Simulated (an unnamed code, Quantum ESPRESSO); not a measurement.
# NaHO: band edges in two programs

Aim: do two plane-wave programs agree on the gap, masses and deformation potentials of NaHO?

Main program and level: Quantum ESPRESSO 7.5 and the unnamed code; DFT PBEsol, scalar-relativistic, plane waves, GBRV ultrasoft pseudopotentials, in the first sound run; inputs show where later runs differ.

## Step 1: The starting structure

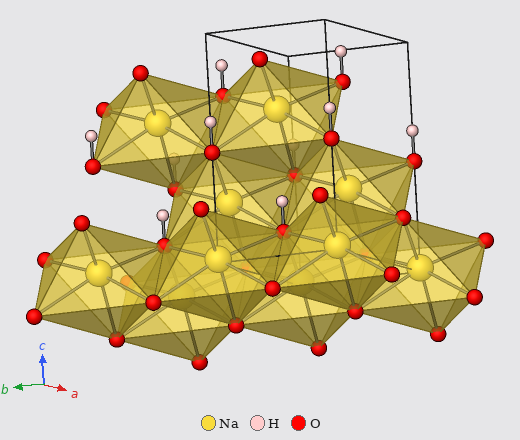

Start, viewed from a free direction; sodium yellow, hydrogen pink, oxygen red. 1×2×1 cells are drawn. This picture shows the conventional cell, with its axes. Some periodic images of atoms are drawn too.

## Step 2: Ground state, Quantum ESPRESSO

The self-consistent density of the unstrained cell, on which its band runs build.

Input file scf.in:

```
&CONTROL
  calculation = 'scf'
  prefix      = 'x'
  outdir      = './tmp'
  pseudo_dir  = './pseudo'
  tprnfor     = .true.
  tstress     = .true.
/
&SYSTEM
  ibrav       = 0
  nat         = 3
  ntyp        = 3
  ecutwfc     = 45.0
  ecutrho     = 270.0
  occupations = 'fixed'
  nbnd        = 10
/
&ELECTRONS
  conv_thr         = 1.0d-12
  mixing_beta      = 0.7
  electron_maxstep = 100
/
ATOMIC_SPECIES
 Na     22.9898  Na.upf
 H       1.0080  H.upf
 O      15.9990  O.upf
CELL_PARAMETERS angstrom
     1.878585721    1.084601972    2.464247079
    -1.878585721    1.084601972    2.464247079
     0.000000000   -2.169203944    2.464247079
ATOMIC_POSITIONS crystal
 Na     0.017085972   0.017085972   0.017085972
 H      0.614552942   0.614552942   0.614552942
 O      0.481566086   0.481566086   0.481566086
K_POINTS automatic
 9 9 9 0 0 0
```

Launch:

```bash
OMP_NUM_THREADS=1 mpirun -n 4 pw.x -nk 4 -in scf.in > scf.out
```

The program printed:

```text
Program PWSCF v.7.5

     This program is part of the open-source Quantum ESPRESSO suite
     for quantum simulation of materials; please cite
         "P. Giannozzi et al., J. Phys.:Condens. Matter 21 395502 (2009);
         "P. Giannozzi et al., J. Phys.:Condens. Matter 29 465901 (2017);
         "P. Giannozzi et al., J. Chem. Phys. 152 154105 (2020);
     in publications or presentations arising from this work. More details at

     Message from routine setup:
     using ibrav=0 with symmetry is DISCOURAGED, use correct ibrav instead

     G-vector sticks info
     --------------------
     sticks:   dense  smooth     PW     G-vecs:    dense   smooth      PW
     Sum         777     523    173                15211     8275    1559

     Using Slab Decomposition

     bravais-lattice index     =            0
     lattice parameter (alat)  =       6.2039  a.u.
     unit-cell volume          =     203.2982 (a.u.)^3
     number of atoms/cell      =            3
     number of atomic types    =            3
     number of electrons       =        16.00
     number of Kohn-Sham states=           10
     kinetic-energy cutoff     =      45.0000  Ry
     charge density cutoff     =     270.0000  Ry
     scf convergence threshold =      1.0E-12
     mixing beta               =       0.7000
     number of iterations used =            8  plain     mixing
     Exchange-correlation= SLA  PW   PSX  PSC
                           (   1   4  10   8   0   0   0)

     celldm(1)=   6.203934  celldm(2)=   0.000000  celldm(3)=   0.000000
     celldm(4)=   0.000000  celldm(5)=   0.000000  celldm(6)=   0.000000

     crystal axes: (cart. coord. in units of alat)
               a(1) = (   0.572220   0.330371   0.750613 )
               a(2) = (  -0.572220   0.330371   0.750613 )
               a(3) = (   0.000000  -0.660742   0.750613 )

     reciprocal axes: (cart. coord. in units 2 pi/alat)
               b(1) = (  0.873790  0.504483  0.444082 )
               b(2) = ( -0.873790  0.504483  0.444082 )
               b(3) = ( -0.000000 -1.008966  0.444082 )

     PseudoPot. # 1 for Na read from file:
     ./pseudo/Na.upf
     Pseudo is Ultrasoft, Zval =  9.0
     Using radial grid of  819 points,  5 beta functions with:
                l(1) =   0
                l(2) =   0
                l(3) =   1
                l(4) =   1
                l(5) =   2
     Q(r) pseudized with  8 coefficients,  rinner =    1.250   1.250   1.250
                                                       1.250   1.250

     PseudoPot. # 2 for H  read from file:
     ./pseudo/H.upf
     Pseudo is Ultrasoft, Zval =  1.0
     Using radial grid of  615 points,  2 beta functions with:
                l(1) =   0
                l(2) =   0
     Q(r) pseudized with  8 coefficients,  rinner =    0.700

     PseudoPot. # 3 for O  read from file:
     ./pseudo/O.upf
     Pseudo is Ultrasoft + core correction, Zval =  6.0
     Using radial grid of  737 points,  5 beta functions with:
                l(1) =   0
                l(2) =   0
                l(3) =   1
                l(4) =   1
                l(5) =   2
     Q(r) pseudized with  8 coefficients,  rinner =    0.900   0.900   0.900
                                                       0.900   0.900

     atomic species   valence    mass     pseudopotential
     Na                9.00    22.98980     Na( 1.00)
     H                 1.00     1.00800     H ( 1.00)
     O                 6.00    15.99900     O ( 1.00)

      6 Sym. Ops. (no inversion) found

   Cartesian axes

     site n.     atom                  positions (alat units)
         1        Na     tau(   1) = (   0.0000000  -0.0000000   0.0384748  )
         2        H      tau(   2) = (  -0.0000000   0.0000000   1.3838740  )
         3        O      tau(   3) = (   0.0000000   0.0000000   1.0844090  )

     number of k points=    85
                       cart. coord. in units 2pi/alat
        k(    1) = (   0.0000000   0.0000000   0.0000000), wk =   0.0027435
        k(    2) = (  -0.0000000  -0.1121074   0.0493424), wk =   0.0164609
        k(    3) = (  -0.0000000  -0.2242147   0.0986848), wk =   0.0164609
        k(    4) = (  -0.0000000  -0.3363221   0.1480272), wk =   0.0164609
        k(    5) = (  -0.0000000  -0.4484294   0.1973696), wk =   0.0164609
        k(    6) = (  -0.0970878  -0.0560537   0.0986848), wk =   0.0164609
        k(    7) = (  -0.0970878  -0.1681610   0.1480272), wk =   0.0329218
        k(    8) = (  -0.0970878  -0.2802684   0.1973696), wk =   0.0329218
        k(    9) = (  -0.0970878  -0.3923758   0.2467120), wk =   0.0329218
        k(   10) = (  -0.0970878   0.5044831  -0.1480272), wk =   0.0329218
        k(   11) = (  -0.0970878   0.3923758  -0.0986848), wk =   0.0329218
        k(   12) = (  -0.0970878   0.2802684  -0.0493424), wk =   0.0329218
        k(   13) = (  -0.0970878   0.1681610  -0.0000000), wk =   0.0164609
        k(   14) = (  -0.1941756  -0.1121074   0.1973696), wk =   0.0164609
        k(   15) = (  -0.1941756  -0.2242147   0.2467120), wk =   0.0329218
        k(   16) = (  -0.1941756  -0.3363221   0.2960544), wk =   0.0329218
[...]
k(   78) = (  -0.0000000   0.7847515   0.0986848), wk =   0.0164609
        k(   79) = (  -0.0000000   0.6726441   0.1480272), wk =   0.0164609
        k(   80) = (  -0.0970878  -0.0560537   0.5427664), wk =   0.0164609
        k(   81) = (  -0.0970878   0.8408052   0.1480272), wk =   0.0329218
        k(   82) = (  -0.0970878   0.7286978   0.1973696), wk =   0.0329218
        k(   83) = (   0.6796147   0.3923758  -0.2467120), wk =   0.0164609
        k(   84) = (   0.0000000  -0.0000000   0.5921088), wk =   0.0054870
        k(   85) = (  -0.0000000   0.8968589   0.1973696), wk =   0.0164609

     Dense  grid:    15211 G-vectors     FFT dimensions: (  36,  36,  36)

     Smooth grid:     8275 G-vectors     FFT dimensions: (  27,  27,  27)

     Check: negative core charge=   -0.000003

     Initial potential from superposition of free atoms

     starting charge      15.9936, renormalised to      16.0000
     Starting wfcs are   10 randomized atomic wfcs

     per-process dynamical memory:    23.9 Mb

     Self-consistent Calculation

     iteration #  1     ecut=    45.00 Ry     beta= 0.70
     Davidson diagonalization with overlap
     ethr =  1.00E-02,  avg # of iterations =  3.8

     total energy              =    -128.47012819 Ry
     estimated scf accuracy    <       0.45493977 Ry

     iteration #  2     ecut=    45.00 Ry     beta= 0.70
     Davidson diagonalization with overlap
     ethr =  2.84E-03,  avg # of iterations =  2.4

[...]
k =-0.1942 0.4484-0.0493 (  1030 PWs)   bands (ev):

[...]
k =-0.1942 0.3363-0.0000 (  1032 PWs)   bands (ev):

[...]
k =-0.2913-0.1682 0.2961 (  1032 PWs)   bands (ev):

[...]
k =-0.2913-0.2803 0.3454 (  1032 PWs)   bands (ev):

[...]
k =-0.2913 0.6166-0.0493 (  1025 PWs)   bands (ev):

[...]
k =-0.2913 0.5045-0.0000 (  1034 PWs)   bands (ev):

[...]
k =-0.3884-0.2242 0.3947 (  1029 PWs)   bands (ev):

[...]
k =-0.3884 0.6726-0.0000 (  1028 PWs)   bands (ev):

[...]
k = 0.0000-0.0000 0.1480 (  1039 PWs)   bands (ev):

[...]
k = 0.0000-0.1121 0.1974 (  1045 PWs)   bands (ev):

[...]
k = 0.0000-0.2242 0.2467 (  1043 PWs)   bands (ev):

[...]
k = 0.0000-0.3363 0.2961 (  1045 PWs)   bands (ev):

[...]
k = 0.0000 0.5605-0.0987 (  1039 PWs)   bands (ev):

[...]
k = 0.0000 0.4484-0.0493 (  1039 PWs)   bands (ev):

[...]
k = 0.0000 0.3363-0.0000 (  1041 PWs)   bands (ev):

[...]
k = 0.0000 0.2242 0.0493 (  1045 PWs)   bands (ev):

[...]
k =-0.0971-0.0561 0.2467 (  1053 PWs)   bands (ev):

[...]
k =-0.0971-0.1682 0.2961 (  1043 PWs)   bands (ev):

[...]
k =-0.0971-0.2803 0.3454 (  1046 PWs)   bands (ev):

[...]
k =-0.0971 0.6166-0.0493 (  1037 PWs)   bands (ev):

[...]
k =-0.0971 0.5045-0.0000 (  1042 PWs)   bands (ev):

[...]
k =-0.0971 0.3924 0.0493 (  1032 PWs)   bands (ev):

[...]
k =-0.0971 0.2803 0.0987 (  1041 PWs)   bands (ev):

[...]
k =-0.1942-0.1121 0.3454 (  1042 PWs)   bands (ev):

[...]
k =-0.1942-0.2242 0.3947 (  1041 PWs)   bands (ev):

[...]
k =-0.1942 0.6726-0.0000 (  1027 PWs)   bands (ev):

[...]
k =-0.1942 0.5605 0.0493 (  1031 PWs)   bands (ev):

[...]
k =-0.1942 0.4484 0.0987 (  1032 PWs)   bands (ev):

[...]
k =-0.1942 0.3363 0.1480 (  1039 PWs)   bands (ev):

[...]
k =-0.2913-0.1682 0.4441 (  1039 PWs)   bands (ev):

[...]
k =-0.2913 0.7287 0.0493 (  1031 PWs)   bands (ev):

[...]
k =-0.2913 0.6166 0.0987 (  1025 PWs)   bands (ev):

[...]
k =-0.2913 0.5045 0.1480 (  1036 PWs)   bands (ev):

[...]
k =-0.2913 0.3924 0.1974 (  1037 PWs)   bands (ev):

[...]
k = 0.4854 0.2803-0.3454 (  1025 PWs)   bands (ev):

[...]
k = 0.4854 0.1682-0.2961 (  1029 PWs)   bands (ev):

[...]
k = 0.4854 0.0561-0.2467 (  1036 PWs)   bands (ev):

[...]
k = 0.3884 0.2242-0.2467 (  1023 PWs)   bands (ev):

[...]
k = 0.3884 0.1121-0.1974 (  1033 PWs)   bands (ev):

[...]
k = 0.2913 0.1682-0.1480 (  1034 PWs)   bands (ev):

[...]
k = 0.0000-0.0000 0.2961 (  1048 PWs)   bands (ev):

[...]
k = 0.0000-0.1121 0.3454 (  1040 PWs)   bands (ev):

[...]
k = 0.0000-0.2242 0.3947 (  1042 PWs)   bands (ev):

[...]
k = 0.0000 0.6726-0.0000 (  1029 PWs)   bands (ev):

[...]
k = 0.0000 0.5605 0.0493 (  1036 PWs)   bands (ev):

[...]
k = 0.0000 0.4484 0.0987 (  1041 PWs)   bands (ev):

[...]
k =-0.0971-0.0561 0.3947 (  1038 PWs)   bands (ev):

[...]
k =-0.0971-0.1682 0.4441 (  1044 PWs)   bands (ev):

[...]
k =-0.0971 0.7287 0.0493 (  1033 PWs)   bands (ev):

[...]
k =-0.0971 0.6166 0.0987 (  1030 PWs)   bands (ev):

[...]
k =-0.0971 0.5045 0.1480 (  1032 PWs)   bands (ev):

[...]
k =-0.1942-0.1121 0.4934 (  1043 PWs)   bands (ev):

[...]
k =-0.1942 0.7848 0.0987 (  1035 PWs)   bands (ev):

[...]
k =-0.1942 0.6726 0.1480 (  1032 PWs)   bands (ev):

[...]
k =-0.1942 0.5605 0.1974 (  1032 PWs)   bands (ev):

[...]
k = 0.5825 0.3363-0.2961 (  1033 PWs)   bands (ev):

[...]
k = 0.5825 0.2242-0.2467 (  1029 PWs)   bands (ev):

[...]
k = 0.4854 0.2803-0.1974 (  1030 PWs)   bands (ev):

[...]
k =-0.0000-0.0000 0.4441 (  1024 PWs)   bands (ev):

[...]
k =-0.0000-0.1121 0.4934 (  1034 PWs)   bands (ev):

[...]
k =-0.0000 0.7848 0.0987 (  1034 PWs)   bands (ev):

   -46.8919 -19.0768 -19.0138 -18.9923 -14.6361  -2.9700   0.9604   1.3901
     9.7440  11.7295

          k =-0.0000 0.6726 0.1480 (  1036 PWs)   bands (ev):

   -46.8922 -19.0562 -19.0286 -18.9982 -14.6611  -2.7658   0.7392   1.3152
    10.1174  12.0113

          k =-0.0971-0.0561 0.5428 (  1032 PWs)   bands (ev):

   -46.8915 -19.0881 -19.0002 -18.9942 -14.6139  -3.1397   1.2785   1.3273
     9.2382  11.8238

          k =-0.0971 0.8408 0.1480 (  1032 PWs)   bands (ev):

   -46.8911 -19.0820 -19.0080 -18.9983 -14.6060  -3.0966   1.1044   1.2846
     9.6219  12.0378

          k =-0.0971 0.7287 0.1974 (  1035 PWs)   bands (ev):

   -46.8915 -19.0613 -19.0194 -19.0052 -14.6364  -2.9069   0.9296   1.2039
    10.0532  12.3044

          k = 0.6796 0.3924-0.2467 (  1033 PWs)   bands (ev):

   -46.8910 -19.0774 -19.0090 -19.0030 -14.6060  -3.0737   1.0747   1.2312
     9.7513  12.2281

          k = 0.0000-0.0000 0.5921 (  1039 PWs)   bands (ev):

   -46.8908 -19.0997 -18.9965 -18.9965 -14.5703  -3.2761   1.3164   1.3164
     9.0831  12.0876

          k =-0.0000 0.8969 0.1974 (  1027 PWs)   bands (ev):

   -46.8906 -19.0961 -19.0018 -18.9976 -14.5671  -3.2518   1.2137   1.2973
     9.2947  12.2193

     highest occupied, lowest unoccupied level (ev):     1.9091    5.2661

!    total energy              =    -128.67860472 Ry
     estimated scf accuracy    <          8.2E-13 Ry

     The total energy is the sum of the following terms:
     one-electron contribution =     -81.15574905 Ry
     hartree contribution      =      46.15908859 Ry
     xc contribution           =     -22.10608471 Ry
     ewald contribution        =     -71.57585955 Ry

     convergence has been achieved in  11 iterations

     Forces acting on atoms (cartesian axes, Ry/au):

     atom    1 type  1   force =    -0.00000000    0.00000000   -0.00001132
     atom    2 type  2   force =    -0.00000000   -0.00000000    0.00001814
     atom    3 type  3   force =     0.00000000   -0.00000000   -0.00000682

     Total force =     0.000022     Total SCF correction =     0.000003
     SCF correction compared to forces is large: reduce conv_thr to get better values

     Computing stress (Cartesian axis) and pressure

          total   stress  (Ry/bohr**3)                   (kbar)     P=        0.38
   0.00000253   0.00000000   0.00000000            0.37        0.00        0.00
  -0.00000000   0.00000253  -0.00000000           -0.00        0.37       -0.00
   0.00000000   0.00000000   0.00000267            0.00        0.00        0.39

     Writing all to output data dir ./tmp/x.save/ :
     XML data file, charge density, pseudopotentials, collected wavefunctions

   JOB DONE.
```

Wall time 3.2 s (4 MPI ranks of AMD EPYC 9R45 (Zen 5), shared host); peak memory 0.09 GiB.

Numbers from this step:

| Item | Value |
| --- | --- |
| free energy | -1750.7616 eV |
| energy per atom | -583.5872 eV |
| volume per atom | 10.04 Å³ |
| pressure | 0.03767 GPa |
| gap on the ground-state mesh | 3.357 eV |

At this level the gap is 3.36 eV on the k-mesh of the self-consistent run, which can miss the band edges.

(Part 1 of 4 ends here.)

[Launcher and loader lines and one remark on files are left out of these logs.]

[Logs are printed without paths, hosts, clocks, repeated set-up lines and the standing remarks that a program may print on its own settings, such as how far it seeks lower states.]

[Hosts, paths, dates, database ids (printed as entryN), source tags and the programs' standing remarks are cut or masked in the printed files.]
